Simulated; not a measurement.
# Vibrations at H_i in NbPO5 (P4/nmm)

Aim: the vibrational modes that H_i brings to NbPO5 (P4/nmm) at charge +1. Model: a cell of 56 host atoms with 1 H put in, relaxed beforehand.

Program: an electronic-structure code. Level of theory: plane-wave PAW DFT, PBEsol; finite-displacement force constants among the atoms nearest to a defect, the others at rest. Results are calculated unless marked as measured.

### Step 1. The structure

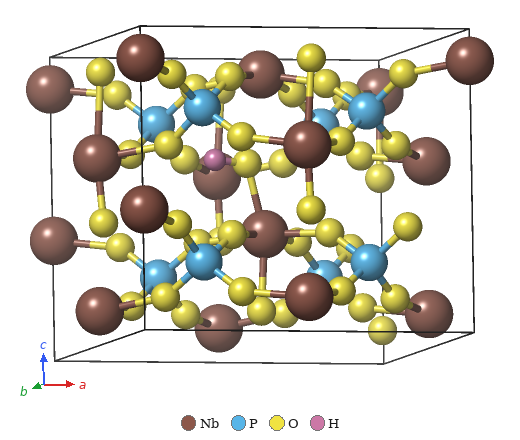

The cell as given, slightly off an axis (niobium brown, phosphorus blue, oxygen yellow, hydrogen pink). Bonds to atoms that aren't drawn are left out. Some periodic images of atoms are drawn too.

The cell holds 57 atoms: 8 Nb, 8 P, 40 O and 1 H. Its edges and angles: a = 9.119 Å, b = 9.119 Å, c = 8.146 Å, α = 90.0°, β = 90.0°, γ = 90.0°. It derives from NbPO5 (space group P4/nmm). Nearest the centre at fractional (0.250, 0.250, 0.494): O41 at 0.94 Å, Nb3 at 1.05 Å, H57 at 1.68 Å, O19 at 2.27 Å, O9 at 2.28 Å, O11 at 2.28 Å, O17 at 2.28 Å, O13 at 3.12 Å. The cell carries charge +1.

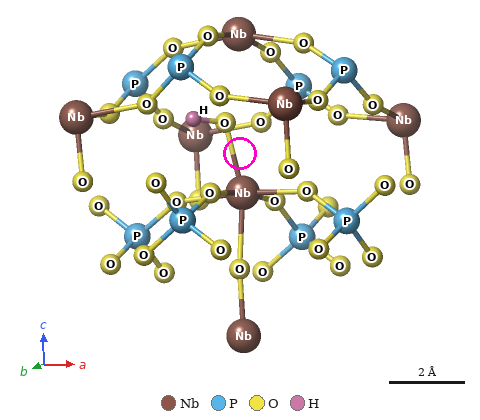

The atoms within 5 Å of the centre. A ring marks the centre wherever it is empty.

The cell's shortest repeat is 8.1 Å.

### Step 2. Vibrational modes, charge +1

Forces under small displacements give the force constants. A mode that lives on the defect needs only the atoms around it, at up to six displacements each.

The 7 atoms nearest to the defect's light atom are displaced in turn, the others stay at rest.

File phon.qp1/input.yaml:

```yaml
crystal:
  lattice:
    - [6.44834444, 6.44834444, 0.0]
    - [-6.44834444, 6.44834444, 0.0]
    - [0.0, 0.0, 8.14607825]
  atoms:
    - { symbol: Nb, position: [0.25075877195, 0.75058557336, 0.10698524325] }
    - { symbol: Nb, position: [0.7520613572, 0.25078076326, 0.10702306872] }
    - { symbol: Nb, position: [0.25646866078, 0.25194647363, 0.36518658205] }
    - { symbol: Nb, position: [0.75475354497, 0.75214872142, 0.39025817709] }
    - { symbol: P, position: [0.00163668733, -0.00109841218, 0.24520702803] }
    - { symbol: P, position: [0.50517232528, 0.5024576875, 0.24772572456] }
    - { symbol: P, position: [0.001643572, 0.5028304178, 0.24445519484] }
    - { symbol: P, position: [0.50368560452, 1.993431e-05, 0.24818240048] }
    - { symbol: O, position: [0.39861175433, 0.4085432915, 0.35646635122] }
    - { symbol: O, position: [0.89878469489, 0.91137024622, 0.35897669059] }
    - { symbol: O, position: [0.11286620928, 0.08802252901, 0.34614466976] }
    - { symbol: O, position: [0.61031766452, 0.58834125944, 0.3565423349] }
    - { symbol: O, position: [0.2427629881, 0.24958838371, 0.11169002521] }
    - { symbol: O, position: [0.74532852277, 0.74212661994, 0.10322851551] }
    - { symbol: O, position: [0.26055186778, 0.74972815609, 0.39305581398] }
    - { symbol: O, position: [0.76439430334, 0.23814514757, 0.39607434243] }
    - { symbol: O, position: [0.09495950201, 0.3965932151, 0.34811847667] }
    - { symbol: O, position: [0.59381111774, 0.89617378997, 0.35597234765] }
    - { symbol: O, position: [0.41535587851, 0.11005540254, 0.35698653863] }
    - { symbol: O, position: [0.91578219168, 0.60856559945, 0.355007443] }
    - { symbol: O, position: [0.08744831047, 0.89005708887, 0.13718363859] }
    - { symbol: O, position: [0.59009959611, 0.39260258312, 0.14046800357] }
    - { symbol: O, position: [0.39330657399, 0.91414596032, 0.14467428042] }
    - { symbol: O, position: [0.89369538498, 0.41218208588, 0.14109226292] }
    - { symbol: O, position: [0.1064718545, 0.59036999039, 0.13375899258] }
    - { symbol: O, position: [0.60581930247, 0.09143759588, 0.13919629941] }
    - { symbol: O, position: [0.41139651581, 0.60396553516, 0.14221670047] }
    - { symbol: O, position: [0.91120798003, 0.10365449285, 0.13914394619] }
    - { symbol: Nb, position: [0.25281955775, 0.75077151877, 0.60786159029] }
    - { symbol: Nb, position: [0.75234622134, 0.25269597708, 0.61008704946] }
    - { symbol: Nb, position: [0.25214377607, 0.25034210338, 0.89081188807] }
    - { symbol: Nb, position: [0.75052896174, 0.75133127964, 0.88886186741] }
    - { symbol: P, position: [0.00458561899, 0.00071488728, 0.75356037369] }
    - { symbol: P, position: [0.50218246893, 0.50165062827, 0.74651598702] }
    - { symbol: P, position: [0.00279718419, 0.50186302703, 0.75022983307] }
    - { symbol: P, position: [0.50340262715, -0.00023127535, 0.74710399848] }
    - { symbol: O, position: [0.39219496143, 0.40811239032, 0.84795686875] }
    - { symbol: O, position: [0.8902107738, 0.91574706133, 0.85317359128] }
    - { symbol: O, position: [0.11261538252, 0.08487913875, 0.86596078879] }
    - { symbol: O, position: [0.60605535028, 0.58683243202, 0.85854599025] }
    - { symbol: O, position: [0.20426544354, 0.24081544771, 0.59643460057] }
    - { symbol: O, position: [0.7441904129, 0.7406642802, 0.60444428586] }
    - { symbol: O, position: [0.26912453177, 0.75050650953, 0.89311014996] }
    - { symbol: O, position: [0.76301482973, 0.23976873684, 0.89241627907] }
    - { symbol: O, position: [0.09095504447, 0.39266470804, 0.85770134803] }
    - { symbol: O, position: [0.58776170278, 0.89459369727, 0.85977372195] }
    - { symbol: O, position: [0.411697666, 0.11136603713, 0.84820742736] }
    - { symbol: O, position: [0.91365716881, 0.60842463599, 0.85656499738] }
    - { symbol: O, position: [0.0926918187, 0.89232574699, 0.64772330133] }
    - { symbol: O, position: [0.59158988423, 0.39303461853, 0.64051447674] }
    - { symbol: O, position: [0.3979188036, 0.91336371473, 0.6374330762] }
    - { symbol: O, position: [0.89765481616, 0.41273823318, 0.64127605232] }
    - { symbol: O, position: [0.11110474732, 0.58894590435, 0.64381297128] }
    - { symbol: O, position: [0.61467089237, 0.0872682154, 0.64370646589] }
    - { symbol: O, position: [0.41457320377, 0.60555425641, 0.63685109442] }
    - { symbol: O, position: [0.93164063661, 0.11606189678, 0.64187956163] }
    - { symbol: H, position: [0.0984498322, 0.21162573517, 0.60421467398] }
  host:
    repeats: [1, 1, 2]
    atoms:
      - { symbol: Nb, position: [0.25, 0.75, 0.22141388] }
      - { symbol: Nb, position: [0.75, 0.25, 0.22141388] }
      # ... 26 more atoms of the perfect host
total_charge: 1
basis:
  ecutwfc: 420
  xc_grid: 2
hamiltonian:
  xc: pbesol
kpoints:
  mp_grid: { grid: [1, 1, 1] }
scf:
  occupations: { method: fermi_dirac, width: 0.01 }
  max_iter: 60
output: {}
checkpoint:
  read: "../qp1.relax_smeared.run"
  write: "../phon.qp1.run"
  compress: false
  write_wavefunctions: false
  write_every: 100000
phonons:
  supercell: [1, 1, 1]
  displaced_sites: [2, 10, 32, 38, 40, 55, 56]
```

Started as:

```sh
dft run input.yaml --threads 4 --pin off --max-ram 7536MiB --backend cpu --events-out ev --progress --plain --runs-dir out
```

Numbers of over 12 decimals in the logs are rounded to 6 here.

The log of the run:

```text
[... repeated set-up lines and file paths are left out, and long positions are rounded to six places ...]
Engine: dft, x86_64-unknown-linux-gnu
Pseudopotentials: kind: paw
Pseudopotential: Nb, paw, valence charge 13, recommended cutoff 420 eV (normal), Nb.paw
Pseudopotential: P, paw, valence charge 5, recommended cutoff 420 eV (normal), P.paw
Pseudopotential: O, paw, valence charge 6, recommended cutoff 420 eV (normal), O.paw
Pseudopotential: H, paw, valence charge 1, recommended cutoff 420 eV (normal), H.paw
Functional definition: PBEsol
  exchange = pbesol_x
  correlation = pbesol_c
Crystal: 57 atoms, lattice volume = 677.447 Å³
Basis set: ecut = 420 eV, 13311 PW (Γ), exchange–correlation on 128×128×120 points (8 copies of the dense FFT grid, shifted against one another)
Bands: 249, of which v1, the nominal top of the filled ones, is band 192 counted from 1 (191 counted from 0)
Symmetry: 1 space group operations
k-points: 1
Non-local potential: Nb, projectors of the file, l = 0: 3, l = 1: 2, l = 2: 2, l = 3: 1
Non-local potential: P, projectors of the file, l = 0: 2, l = 1: 2, l = 2: 2
Non-local potential: O, projectors of the file, l = 0: 2, l = 1: 2, l = 2: 1
Non-local potential: H, projectors of the file, l = 0: 2, l = 1: 1
PAW form: soft (Blöchl's): semilocal exchange-correlation on the pseudo side does not see the compensation charge
PAW frozen core: Nb, regenerated for the run's functional, and the local potential with it (the file was generated under x = pbe(κ = 0.804, μ = 0.219515), c = pbe(β = 0.066725))
PAW frozen core: P, regenerated for the run's functional, and the local potential with it (the file was generated under x = pbe(κ = 0.804, μ = 0.219515), c = pbe(β = 0.066725))
PAW frozen core: O, regenerated for the run's functional, and the local potential with it (the file was generated under x = pbe(κ = 0.804, μ = 0.219515), c = pbe(β = 0.066725))
PAW one-centre angular grid: Nb, 590 points (default); XC on 64 Gauss nodes
PAW one-centre angular grid: P, 110 points (default); XC on 64 Gauss nodes
PAW one-centre angular grid: O, 110 points (default); XC on 64 Gauss nodes
PAW one-centre angular grid: H, 110 points (default); XC on 64 Gauss nodes
Initial density: read from a saved state, or passed on in memory by an earlier SCF of this step, an earlier step, the calling program or the single point that the run made first
Initial wavefunctions: those read from a saved state, or passed on in memory by an earlier step or the calling program
Functional: x = pbesol(κ = 0.804, μ = 0.123457), c = pbesol(β = 0.046)
iter 1 solved again at ethr=5.68e-12 eV; its pass at ethr=3.10e-3 eV (dr2=2.18e-8 eV) is discarded
SCF iter   1: F=—  HF=-64379.034147 eV  |F-HF|=—  |Δ(HF+E_count)|=         —  Δρ=2.10e-6  dr2=2.19e-8  ethr=5.68e-12  ⟨swp⟩=3.0  Hψ=700  notcnv=0
preconditioner: auto → Resta (q_TF=auto, 2.482 Å⁻¹)  ε∞=4.6  [insulator: Δε(μ)=3.054 eV  Ē_g=13.540 eV  σ=0.010 eV  W_gap=1.00  n_scr=162 (ndim 8)  ℏωp=25.5 eV  f_vac=0.068  D(μ)=0.00/eV (n_scr^D=0)  ε∞_Penn≈4.6]
SCF iter   2: F=—  HF=-64379.034147 eV  |F-HF|=—  |Δ(HF+E_count)|=   1.54e-9  Δρ=1.19e-6  dr2=7.10e-9  ethr=5.68e-12  ⟨swp⟩=2.0  Hψ=375  notcnv=0
SCF iter   3: F=—  HF=-64379.034147 eV  |F-HF|=—  |Δ(HF+E_count)|=  5.24e-10  Δρ=6.31e-7  dr2=1.96e-9  ethr=1.85e-12  ⟨swp⟩=2.0  Hψ=375  notcnv=0
SCF iter   4: F=—  HF=-64379.034147 eV  |F-HF|=—  |Δ(HF+E_count)|=   1.51e-9  Δρ=3.36e-7  dr2=8.74e-10  ethr=1.00e-12  ⟨swp⟩=2.0  Hψ=325  notcnv=0
SCF iter   5: F=—  HF=-64379.034147 eV  |F-HF|=—  |Δ(HF+E_count)|=  5.82e-11  Δρ=9.35e-8  dr2=6.39e-11  ethr=1.00e-12  ⟨swp⟩=2.0  Hψ=257  notcnv=0
SCF iter   6: F=-64379.034147 eV  HF=-64379.034147 eV  |F-HF|=1.46e-11  |Δ(HF+E_count)|=  4.37e-11  Δρ=5.27e-8  dr2=1.63e-11  ethr=1.00e-12  ⟨swp⟩=6.0  Hψ=940  notcnv=0
SCF 1 converged in 6 iterations: F = -64379.034147 eV  dr2 = 1.63e-11
[...]
SCF 8 converged in 11 iterations: F = -64379.034119 eV  dr2 = 2.26e-12
[...]
SCF 9 converged in 6 iterations: F = -64379.034112 eV  dr2 = 5.62e-12
[...]
SCF 10 converged in 11 iterations: F = -64379.034069 eV  dr2 = 3.27e-12
[...]
SCF 11 converged in 7 iterations: F = -64379.034064 eV  dr2 = 1.79e-12
[...]
SCF 12 converged in 10 iterations: F = -64379.034136 eV  dr2 = 4.05e-12
[...]
SCF 13 converged in 6 iterations: F = -64379.034131 eV  dr2 = 5.27e-12
[...]
SCF 14 converged in 10 iterations: F = -64379.034122 eV  dr2 = 2.10e-12
[...]
SCF 39 converged in 7 iterations: F = -64379.034053 eV  dr2 = 2.29e-12
[...]
SCF 40 converged in 10 iterations: F = -64379.034116 eV  dr2 = 4.45e-12
[...]
SCF 41 converged in 6 iterations: F = -64379.034131 eV  dr2 = 5.72e-12
[...]
SCF 42 converged in 11 iterations: F = -64379.034091 eV  dr2 = 4.09e-12
[...]
SCF 43 converged in 7 iterations: F = -64379.034087 eV  dr2 = 1.53e-12
SCF converged after 6 iterations
Free energy (F): -64379.034147 eV
Harris-Foulkes:  -64379.034147 eV  (|F-HF|=1.46e-11)
Internal energy: -64379.034147 eV  (E = F + TS)
E sigma→0 (E₀):  -64379.034147 eV
Fermi energy:    7.140820 eV
--- Per-component energies (eV) ---
  E_band       = -2425.945760
  E_kinetic    = 10810.190733
  E_local      = -25724.225539  (includes V_loc(G=0)·N_el)
  E_nonlocal   = 3108.984479
  E_hartree    = 8833.148108
  E_xc         = -4799.301410
  E_vxc        = -5924.944931  (∫ρ·V_xc dr)
  E_paw        = -34671.243886  (= ΣΔE_a)
  E_vpaw       = -2362.344904  (= ΣTr[D̂ρ^β])
  E_aug_tail   = 0.098212  (compensation charges beyond the density's cutoff)
  E_ewald      = -21939.974801
  E_core_change = 3.289956  (= ΣΔE_core)
  E_smearing   = -0.000000  (= −TS)
  E_closure    = -0.000000  (closes the sum)
  E_deformation_potential = 14.318199  (in the stress; not in F)
  Σ components = -64379.034147   (vs F -64379.034147, Δ=0.00e0)
--- Forces (eV/Å), atoms counted from 1 ---
  atom   1  Nb    -0.00015944     0.00085802     0.00076367
  atom   2  Nb     0.00439142     0.00042626    -0.00015526
  atom   3  Nb     0.00259641    -0.00621440     0.00414747
  [... 5 atoms left out ...]
  atom   9  O     -0.00054996     0.00148591     0.00076854
  [... 1 atom left out ...]
  atom  11  O     -0.00031088     0.00079329    -0.00061195
  [... 1 atom left out ...]
  atom  13  O     -0.00054652     0.00112612    -0.00255580
  [... 3 atoms left out ...]
  atom  17  O     -0.00024864     0.00078668    -0.00141130
  [... 1 atom left out ...]
  atom  19  O     -0.00297985     0.00019738     0.00154640
  [... 11 atoms left out ...]
  atom  31  Nb     0.00014845    -0.00654230     0.00083246
  [... 9 atoms left out ...]
  atom  41  O     -0.00036985     0.00159786    -0.00361897
  [... 14 atoms left out ...]
  atom  56  O     -0.00645183    -0.00298864     0.00074402
  atom  57  H      0.00131967     0.00107602     0.00101952
  max |Σ_I F_I| component: 1.60e-6 eV/Å
--- Band table (eV) ---
  k-point 0: bands = ["-49.5759", "-49.3892", "-48.8994", "-48.8795", [... 241 left out ...] "15.7500", "15.7874", "15.8061", "15.8329"]
--- Phonons: 42 displaced members + reference (amplitude 0.0025 Å, Σ member SCF iterations 372) ---
  symmetry images taken by strict's conditions (phonons.symmetry_images: auto; settled by no image being taken that strict refuses)
  force constants formed among 7 of 57 sites (Nb 2, O 10, P 32, O 38, O 40, O 55, H 56); the other 50 at rest. The modes move the named sites alone.
  the frequencies, the zero-point energy and the sums are of the block with the acoustic sum rule laid on its rows. Row sums over every site: 3.7e-4 eV/Å² at the most
  transpose residual: 4.7e-4 eV/Å²
  largest component of a force at the reference: 6.5e-3 eV/Å on a named site, 7.8e-3 eV/Å on a site at rest
  frequencies among the named sites at Γ of the cell (cm⁻¹): 189.00 214.93 229.71 272.29 286.91 303.09 324.08 338.11 348.45 383.18 397.51 503.66 584.76 608.53 688.98 755.78 912.88 978.99 1018.35 1071.42 3134.93
  unstable modes among the named sites: 0
  frequencies as built, with no sum rule (cm⁻¹): 189.00 214.93 229.72 272.29 286.91 303.09 324.08 338.12 348.45 383.18 397.51 503.66 584.76 608.53 688.98 755.78 912.88 978.99 1018.35 1071.40 3134.93
  zero-point energy: 0.839716 eV/cell   skipped modes (ω ≤ 0): 0
  not written: the harmonic force-constant file, the file of eigenvectors (these modes' are written with the force constants), the density of states and the dispersion, which are of every site
```

Elapsed: 2.6 min, on 4 threads of Intel Xeon Platinum 8375C at 2.90GHz (Ice Lake), shared host; peak memory 1 GiB.

Frequencies (cm⁻¹): 189, 215, 230, 272, 287, 303, 324, 338, 348, 383, 398, 504, 585, 609, 689, 756, 913, 979, 1018, 1071, 3135.

The highest modes, neighbours within 0.3 cm⁻¹ together, with the atoms that hold the largest share of the mass-weighted motion:

```csv
mode (cm⁻¹),modes,mostly on,share
3135,1,H57,0.94
1071,1,H57,0.94
1018,1,O56,0.58
979,1,O39,0.57
913,1,O11,0.97
756,1,P33,0.50
689,1,P33,0.57
609,1,P33 and 3 O,0.88
585,1,O41,0.56
504,1,3 O atoms,0.61
398,1,3 O atoms,0.90
383,1,4 O atoms,0.91
```

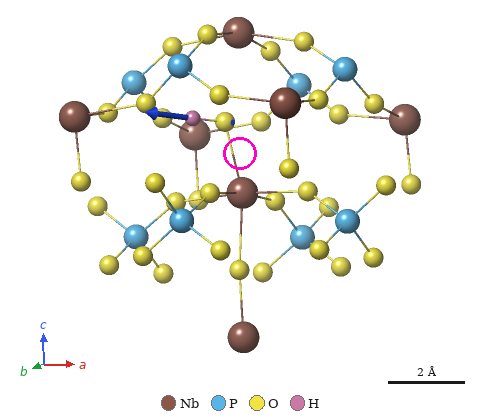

Displacements in the mode at 3135 cm⁻¹; arrows are exaggerated. A ring marks the centre wherever it is empty.

The same force constants with one atom's mass changed (harmonic; one of equivalent atoms and modes; a selection: the three modes with most weight on each atom were tried, and rows pass where the shift fits the atom's share). 0.113 u is the muon, whose zero-point motion makes the harmonic value poor.

```csv
atom,mass (u),new mass (u),mode (cm⁻¹),with the new mass (cm⁻¹),old over new
H57,1.008,0.113,3135,9091,0.345
H57,1.008,0.113,1071,3146,0.341
H57,1.008,2.014,3135,2286,1.372
H57,1.008,2.014,1071,775,1.382
H57,1.008,3.016,3135,1922,1.631
H57,1.008,3.016,1071,665,1.612
O56,15.999,17.999,1018,993,1.025
O41,15.999,17.999,585,562,1.040
O56,15.999,17.999,348,343,1.015
O41,15.999,17.999,272,262,1.038
O41,15.999,17.999,230,222,1.036
O56,15.999,17.999,189,185,1.021
```

### Step 3. Summary of results

- atoms displaced: 7
- highest modes: 3135, 1071, 1018, 979 cm⁻¹
- highest mode lies on: H57, share 0.94

The highest mode among the displaced atoms lies at 3135 cm⁻¹, with a share of 0.94 on H57. More than 3 % above the host's highest zone-centre mode (1203 cm⁻¹, from a linear-response run of the host's unit cell, which may be at another functional or a lower cutoff, so it is good to some per cent) lie 3135 cm⁻¹ (H57). A mode above the host's spectrum can't spread into the crystal, and holding atoms can only lower the highest mode, so that one is local unless the host has higher modes off the zone centre. In the relaxed cell the nearest neighbours of H57 are O41 at 1.00 Å, O56 at 1.78 Å and O11 at 2.39 Å. Deuterium moves the 3135 cm⁻¹ mode to 2286 cm⁻¹, a ratio of 1.372 against √2 = 1.414 for a hydrogen on a fixed wall. These values are harmonic: anharmonicity lowers a free stretch of hydrogen by some per cent, and for hydrogen in a short hydrogen bond or a bridge it is much larger. Limits: harmonic modes at zero temperature, the far atoms held, one cell of 57 atoms sampled at the zone centre, and PBEsol's own bond lengths, which move frequencies by a few per cent.

[Logs are printed without paths, hosts, clocks, repeated set-up lines and the standing remarks that a program may print on its own settings, such as how far it seeks lower states.]

[Hosts, paths, dates, database ids (printed as entryN), source tags and the programs' standing remarks are cut or masked in the printed files.]

[For some hosts the program warned that the k-mesh of the response run may be too coarse for force constants and the static dielectric constant; such warnings are not shown here.]
